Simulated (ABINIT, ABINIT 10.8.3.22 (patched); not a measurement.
## NaF (Villiaumite): changed settings of a GW run in ABINIT

Aim: change inputs of a GW run on NaF (Villiaumite) and see what moves.

Program: ABINIT 10.8.3.22 (patched build). Level of theory: PBEsol and many-body steps on it, plane waves. Results are calculated unless marked as measured.

### Step 1. Set-up

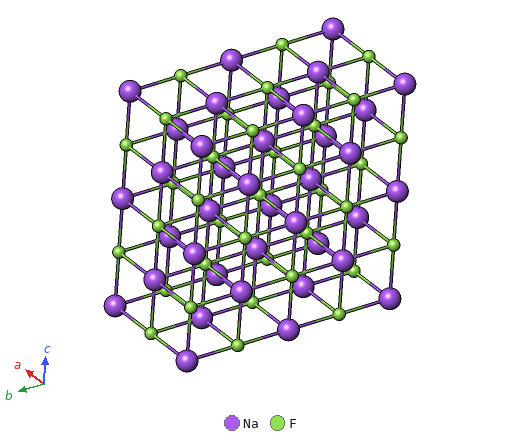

Start, viewed from a free direction; sodium purple, fluorine green. 1×2×2 cells are drawn. This picture shows the conventional cell, with its axes. Some periodic images of atoms are drawn too.

The cell and positions come from the Crystallography Open Database and are kept as given unless a step says otherwise.

### Step 2. Screening, 4×4×4 mesh, 42 bands, screening to 152.4 eV

This step: ABINIT 10.8.3.22 (patched build); RPA screening on PBEsol, plane waves, norm-conserving pseudopotentials.

The RPA dielectric matrix is built and inverted for each q.

File run.abi:

```
acell 3*1.0 Angstrom
rprim 
  -0.000000000000 2.320000000000 2.320000000000
  2.320000000000 -0.000000000000 2.320000000000
  2.320000000000 2.320000000000 -0.000000000000
ntypat 2
znucl 11 9
natom 2
typat 1 2
xred 
  0.000000000000 0.000000000000 0.000000000000
  0.500000000000 0.500000000000 0.500000000000
pp_dirpath "pseudos"
pseudos "Na.upf, F.upf"
ecut 38
ngkpt 4 4 4
nshiftk 1
shiftk 0 0 0
kptopt 1
chksymbreak 0
istwfk *1
occopt 1
irdwfk 1
optdriver 3
nband 42
ecuteps 5.6
inclvkb 2
awtr 1
symchi 1
indata_prefix "in"
outdata_prefix "out"
tmpdata_prefix "tmp"
```

Run with:

```sh
$ abinit run.abi > log
```

Output:

```text
.Version 10.8.3.22 of ABINIT. v10.8.2 released Aug 2026.

 Symmetries : space group Fm -3 m (#225); Bravais cF (face-center cubic)
[... echo of the input left out ...]
== DATASET  1 ==================================================================
-   mpi_nproc: 1, omp_nthreads: -1 (-1 if OMP is not activated)

--- !DatasetInfo
iteration_state: {dtset: 1, }
dimensions: {natom: 2, nkpt: 8, mband: 42, nsppol: 1, nspinor: 1, nspden: 1, mpw: 1917, }
cutoff_energies: {ecut:  38.0, pawecutdg:  -1.0, }
electrons: {nelect:   1.60000000E+01, charge:   0.00000000E+00, occopt:   1.00000000E+00, tsmear:   1.00000000E-02, }

 SCREENING: Calculation of the susceptibility and dielectric matrices

 Based on a program developped by R.W. Godby, V. Olevano, G. Onida, and L. Reining.
 Incorporated in ABINIT by V. Olevano, G.-M. Rignanese, and M. Torrent.
.Using double precision arithmetic ; gwpc =  8

[... cell and pseudopotentials left out ...]
--------------------------------------------------------------------------------

 ==== K-mesh for the wavefunctions ====
 Number of points in the irreducible wedge :     8
[... list of points left out ...]
 Together with 48 symmetry operations and time-reversal symmetry
 yields    64 points in the full Brillouin Zone.

 ==== Q-mesh for the screening function ====
 Number of points in the irreducible wedge :     8
[... list of points left out ...]
 Together with 48 symmetry operations and time-reversal symmetry
 yields    64 points in the full Brillouin Zone.

 setmesh: FFT mesh size selected  =    24x   24x   24
          total number of points  =        13824

 vcoul_init : cutoff-mode = AUXILIARY_FUNCTION
 q-points for optical limit:   1
     1)      0.000010    0.000020    0.000030

- screening: taking advantage of time-reversal symmetry
- Maximum band index for partially occupied states nbvw = 8
- Remaining bands to be divided among processors   nbcw = 34
- Number of bands treated by each node ~34

 Number of electrons calculated from density =   16.0000; Expected =   16.0000
 average of density, n =  0.094936
 r_s =    1.3599
 omega_plasma =   29.7215 [eV]

 calculating chi0 at frequencies [eV] :
  1    0.000000E+00    0.000000E+00
  2    0.000000E+00    2.972147E+01

--------------------------------------------------------------------------------
  q-point number  1        q = ( 0.000000, 0.000000, 0.000000) [r.l.u.]
--------------------------------------------------------------------------------
[... chi0 elements left out ...]
 For q-point:  0.000010 0.000020 0.000030
  dielectric constant =   1.8196
  dielectric constant without local fields =   1.9093

  Average fulfillment of the sum rule on Im[epsilon] for q-point    1 :     37.96  [%]
[... wings left out ...]
  q-point number  2        q = ( 0.250000, 0.000000, 0.000000) [r.l.u.]
--------------------------------------------------------------------------------
[... chi0 elements left out ...]
  Average fulfillment of the sum rule on Im[epsilon] for q-point    2 :     54.23  [%]

 [... 6 further q-points ...]
```

It took 9.5 s on 1 MPI rank of Arm Neoverse V2, shared host; peak memory 0.15 GiB.

Numbers from this step:

```
ε∞ with local fields, on this mesh, along the program's q direction : 1.820
the same without local fields                                       : 1.909
plasma frequency                                                    : 29.72 eV
plane waves in the screening matrix                                 : 113
```

Local fields lower ε∞ by 5 %. On a Γ-centred mesh this coarse the value itself is usually too large, while a short band sum pulls it down.

### Step 3. Base

The self-energy is evaluated for the states that the input lists, and the levels follow from it, in one-shot runs by the linearised quasiparticle equation.

This step: G0W0 on PBEsol, plane waves, norm-conserving pseudopotentials.

run.abi: that of step 2 with these lines changed.

```diff
@@ -23,8 +23,15 @@
 irdwfk 1
-optdriver 3
+optdriver 4
 nband 42
+gwcalctyp 0
+ecutsigx 38
+symsigma 1
+nkptgw 1
+kptgw 
+  0.0000000000 0.0000000000 0.0000000000
+bdgw 
+  6 12
 ecuteps 5.6
-inclvkb 2
-awtr 1
-symchi 1
+irdscr 1
+ppmodel 1
 indata_prefix "in"
```

Run with:

```sh
$ abinit run.abi > log
```

Output:

```text
.Version 10.8.3.22 of ABINIT. v10.8.2 released Aug 2026.

 Symmetries : space group Fm -3 m (#225); Bravais cF (face-center cubic)
[... echo of the input left out ...]
== DATASET  1 ==================================================================
-   mpi_nproc: 1, omp_nthreads: -1 (-1 if OMP is not activated)

--- !DatasetInfo
iteration_state: {dtset: 1, }
dimensions: {natom: 2, nkpt: 8, mband: 42, nsppol: 1, nspinor: 1, nspden: 1, mpw: 1917, }
cutoff_energies: {ecut:  38.0, pawecutdg:  -1.0, }
electrons: {nelect:   1.60000000E+01, charge:   0.00000000E+00, occopt:   1.00000000E+00, tsmear:   1.00000000E-02, }

 SIGMA: Calculation of the GW corrections

 Based on a program developped by R.W. Godby, V. Olevano, G. Onida, and L. Reining.
 Incorporated in ABINIT by V. Olevano, G.-M. Rignanese, and M. Torrent.
.Using double precision arithmetic ; gwpc =  8

[... cell and pseudopotentials left out ...]
--------------------------------------------------------------------------------

 ==== K-mesh for the wavefunctions ====
 Number of points in the irreducible wedge :     8
[... list of points left out ...]
 Together with 48 symmetry operations and time-reversal symmetry
 yields    64 points in the full Brillouin Zone.

 ==== Q-mesh for screening function ====
 Number of points in the irreducible wedge :     8
[... list of points left out ...]
 Together with 48 symmetry operations and time-reversal symmetry
 yields    64 points in the full Brillouin Zone.

 vcoul_init : cutoff-mode = AUXILIARY_FUNCTION
 q-points for optical limit:   1
     1)      0.000010    0.000020    0.000030
 setmesh: FFT mesh size selected  =    36x   36x   36
          total number of points  =        46656

 Number of electrons calculated from density =   16.0000; Expected =   16.0000
 average of density, n =  0.094936
 r_s =    1.3599
 omega_plasma =   29.7215 [eV]

 === KS Band Gaps ===
  >>>> For spin  1
   Minimum direct gap =   6.1803 [eV], located at k-point      :   0.0000  0.0000  0.0000
   Fundamental gap    =   6.1803 [eV], Top of valence bands at :   0.0000  0.0000  0.0000
                                       Bottom of conduction at :   0.0000  0.0000  0.0000
 SIGMA fundamental parameters:
 PLASMON POLE MODEL  1
 number of plane-waves for SigmaX                 1917
 number of plane-waves for SigmaC and W            113
 number of plane-waves for wavefunctions          1917
 number of bands                                    42
 number of independent spin polarizations            1
 number of spinorial components                      1
 number of k-points in IBZ                           8
 number of q-points in IBZ                           8
 number of symmetry operations                      48
 number of k-points in BZ                           64
 number of q-points in BZ                           64
 number of frequencies for dSigma/dE                 9
 frequency step for dSigma/dE [eV]                0.25
 number of omega for Sigma on real axis              0
 max omega for Sigma on real axis  [eV]           0.00
 zcut for avoiding poles [eV]                     0.10

 EPSILON^-1 parameters (SCR file):
 dimension of the eps^-1 matrix on file            113
 dimension of the eps^-1 matrix used               113
 number of plane-waves for wavefunctions          1917
 number of bands                                    42
 number of q-points in IBZ                           8
 number of frequencies                               2
 number of real frequencies                          1
 number of imag frequencies                          1

 matrix elements of self-energy operator (all in [eV])

 Perturbative Calculation

--- !SelfEnergy_ee
iteration_state: {dtset: 1, }
kpoint     : [   0.000,    0.000,    0.000, ]
spin       : 1
KS_gap     :    6.180
QP_gap     :   10.439
Delta_QP_KS:    4.259
data: !SigmaeeData |
     Band     E0 <VxcDFT>   SigX SigC(E0)      Z dSigC/dE  Sig(E)    E-E0       E
        6  -1.485 -22.214 -30.057   4.710   0.823  -0.216 -24.791  -2.577  -4.062
        7  -1.485 -22.214 -30.057   4.710   0.823  -0.216 -24.791  -2.577  -4.062
        8  -1.485 -22.214 -30.057   4.710   0.823  -0.216 -24.791  -2.577  -4.062
        9   4.696  -9.609  -5.258  -2.491   0.904  -0.106  -7.927   1.682   6.377
       10  17.416  -7.362  -2.141  -2.970   0.908  -0.101  -5.318   2.044  19.460
       11  17.416  -7.362  -2.141  -2.970   0.908  -0.101  -5.318   2.044  19.460
       12  17.416  -7.362  -2.141  -2.970   0.908  -0.101  -5.318   2.044  19.460

== END DATASET(S) ==============================================================
================================================================================

 -outvars: echo values of variables after computation  --------
           etotal      0.0000000000E+00
            nband          42
             nkpt           8
          spgroup         225
 [... the other variables as echoed above ...]

 Calculation completed.
```

Run time: 3.1 s. Hardware: 1 MPI rank; peak memory 0.16 GiB.

This step gave:

- G0W0 gap on the points computed: 10.44 eV
- starting gap on the mesh: 6.181 eV
- k of the valence top: 0, 0, 0
- k of the conduction bottom: 0, 0, 0
- Z at the valence top: 0.823
- Z at the conduction bottom: 0.904
- least direct G0W0 gap on the computed points: 10.44 eV

The gap on the mesh goes from 6.18 eV to 10.44 eV, a correction of +4.26 eV.

### Step 4. Coulomb singularity

run.abi: that of step 3 with these lines changed.

```diff
@@ -36,2 +36,3 @@
 ppmodel 1
+gw_icutcoul 0
 indata_prefix "in"
```

Run with:

```sh
$ abinit run.abi > log
```

Output:

```text
.Version 10.8.3.22 of ABINIT. v10.8.2 released Aug 2026.

 Symmetries : space group Fm -3 m (#225); Bravais cF (face-center cubic)
[... echo of the input left out ...]
== DATASET  1 ==================================================================
-   mpi_nproc: 1, omp_nthreads: -1 (-1 if OMP is not activated)

--- !DatasetInfo
iteration_state: {dtset: 1, }
dimensions: {natom: 2, nkpt: 8, mband: 42, nsppol: 1, nspinor: 1, nspden: 1, mpw: 1917, }
cutoff_energies: {ecut:  38.0, pawecutdg:  -1.0, }
electrons: {nelect:   1.60000000E+01, charge:   0.00000000E+00, occopt:   1.00000000E+00, tsmear:   1.00000000E-02, }

 SIGMA: Calculation of the GW corrections

 Based on a program developped by R.W. Godby, V. Olevano, G. Onida, and L. Reining.
 Incorporated in ABINIT by V. Olevano, G.-M. Rignanese, and M. Torrent.
.Using double precision arithmetic ; gwpc =  8

[... cell and pseudopotentials left out ...]
--------------------------------------------------------------------------------

 ==== K-mesh for the wavefunctions ====
 Number of points in the irreducible wedge :     8
[... list of points left out ...]
 Together with 48 symmetry operations and time-reversal symmetry
 yields    64 points in the full Brillouin Zone.

 ==== Q-mesh for screening function ====
 Number of points in the irreducible wedge :     8
[... list of points left out ...]
 Together with 48 symmetry operations and time-reversal symmetry
 yields    64 points in the full Brillouin Zone.

 === Spherical cutoff ===

  Cutoff radius .........    13.7065 [Bohr]
  Volume of the sphere ..   10786.25 [Bohr^3]
 q-points for optical limit:   1
     1)      0.000010    0.000020    0.000030
 setmesh: FFT mesh size selected  =    36x   36x   36
          total number of points  =        46656

[...]
number of q-points in BZ                           64
 number of frequencies for dSigma/dE                 9
 frequency step for dSigma/dE [eV]                0.25
 number of omega for Sigma on real axis              0
 max omega for Sigma on real axis  [eV]           0.00
 zcut for avoiding poles [eV]                     0.10

 EPSILON^-1 parameters (SCR file):
 dimension of the eps^-1 matrix on file            113
 dimension of the eps^-1 matrix used               113
 number of plane-waves for wavefunctions          1917
 number of bands                                    42
 number of q-points in IBZ                           8
 number of frequencies                               2
 number of real frequencies                          1
 number of imag frequencies                          1

 matrix elements of self-energy operator (all in [eV])

 Perturbative Calculation

--- !SelfEnergy_ee
iteration_state: {dtset: 1, }
kpoint     : [   0.000,    0.000,    0.000, ]
spin       : 1
KS_gap     :    6.180
QP_gap     :   10.735
Delta_QP_KS:    4.555
data: !SigmaeeData |
     Band     E0 <VxcDFT>   SigX SigC(E0)      Z dSigC/dE  Sig(E)    E-E0       E
        6  -1.485 -22.214 -30.172   4.352   0.836  -0.197 -25.227  -3.014  -4.498
        7  -1.485 -22.214 -30.172   4.352   0.836  -0.197 -25.227  -3.014  -4.498
        8  -1.485 -22.214 -30.172   4.352   0.836  -0.197 -25.227  -3.014  -4.498
        9   4.696  -9.609  -5.297  -2.607   0.904  -0.106  -8.067   1.541   6.237
       10  17.416  -7.362  -2.147  -3.055   0.908  -0.101  -5.400   1.961  19.378
       11  17.416  -7.362  -2.147  -3.055   0.908  -0.101  -5.400   1.961  19.378
       12  17.416  -7.362  -2.147  -3.055   0.908  -0.101  -5.400   1.961  19.378

== END DATASET(S) ==============================================================
================================================================================

 -outvars: echo values of variables after computation  --------
           etotal      0.0000000000E+00
            nband          42
             nkpt           8
          spgroup         225
 [... the other variables as echoed above ...]

 Calculation completed.
```

Wall time 2.9 s (1 MPI rank); peak memory 0.15 GiB.

Numbers from this step:

| Item | Value |
| --- | --- |
| G0W0 gap on the points computed | 10.73 eV |
| starting gap on the mesh | 6.181 eV |
| k of the valence top | 0, 0, 0 |
| k of the conduction bottom | 0, 0, 0 |
| Z at the valence top | 0.836 |
| Z at the conduction bottom | 0.904 |
| least direct G0W0 gap on the computed points | 10.73 eV |

Against G0W0 in ABINIT (4×4×4 mesh, 42 bands, screening to 152.4 eV, Godby-Needs plasmon pole), the gap moves by +0.296 eV.

### Step 5. Side by side

Times are wall times on 1 MPI rank of Arm Neoverse V2, shared host, good to a factor of about two. A run's time includes the screening step that it read.

| run | mesh | bands | screening cutoff (eV) | DFT gap (eV) | gap on the mesh (eV) | direct (eV) | ε∞ used | time |
| --- | --- | --- | --- | --- | --- | --- | --- | --- |
| base | 4×4×4 | 42 | 152.4 | 6.181 | 10.439 | 10.439 | 1.82 | 13 s |
| Coulomb singularity | 4×4×4 | 42 | 152.4 | 6.181 | 10.735 | 10.735 | 1.82 | 12 s |

### Step 6. Summary of results

| Quantity | Value |
| --- | --- |
| base | 10.439 eV |
| Coulomb singularity | 10.735 eV |
| known limits | not at the basis limit; coarse k mesh |

Coulomb singularity: +0.296 eV against base (keys changed: gw_icutcoul). Bands and cutoff are finite, so the gap is not at the basis limit. The miss can reach some tenths of an eV and take either sign; the mesh is an error of its own. In the G0W0 runs levels were corrected at 1 k point alone, so a gap called «on the mesh» is the least over those, and an edge elsewhere would be missed. The 4×4×4 mesh is coarse for this cell, which bears on the long-range parts of exchange and screening.

[Paths, hosts, dates, memory and timing lines, banners, echoed tables and standing remarks are left out of the program output.]

[Logs are printed without paths, hosts, clocks, repeated set-up lines and the standing remarks that a program may print on its own settings, such as how far it seeks lower states.]

[Runs of the session that timed out or met a known fault of the program may be left out.]

[Hosts, paths, dates, database ids (printed as entryN), source tags and the programs' standing remarks are cut or masked in the printed files.]

[G0W0 gaps are taken among the corrected bands and points alone; a level outside them can change the order at an edge.]

[Where the unnamed code stands beside ABINIT at settings called matched, ABINIT's density can come from a denser mesh and the files from another edition; pairs whose starting gaps differed by over 0.03 eV were left out, so agreement reads better than it is.]
